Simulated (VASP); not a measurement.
# Electron bands of Mg₃Sb₂

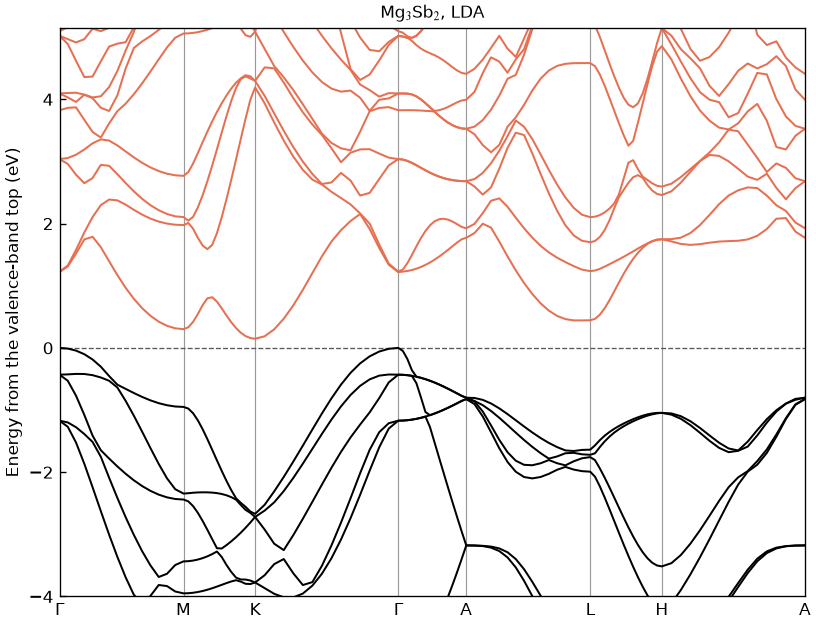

Mg₃Sb₂ in the trigonal space group P3̄m1, with a = 4.499 Å and c = 7.117 Å. The bands below were computed with LDA in VASP (6 × 6 × 3 k-points). Zero is the top of the valence band.

Along this path the valence-band top lies at Γ and the conduction-band bottom at K. The gap between them is 0.15 eV and indirect; the smallest vertical gap is 1.22 eV, at Γ. Spin–orbit coupling is left out; with Sb in the crystal it would split and shift some of these bands, gaps included.

Measured cost: 41 s on 4 MPI ranks of Intel Xeon Platinum 8259CL at 2.50GHz (Skylake/Cascade Lake), shared host (VASP, SCF and bands, LDA, Mg3Sb2, 5 atoms, k-mesh 6×6×3, cutoff 400 eV).
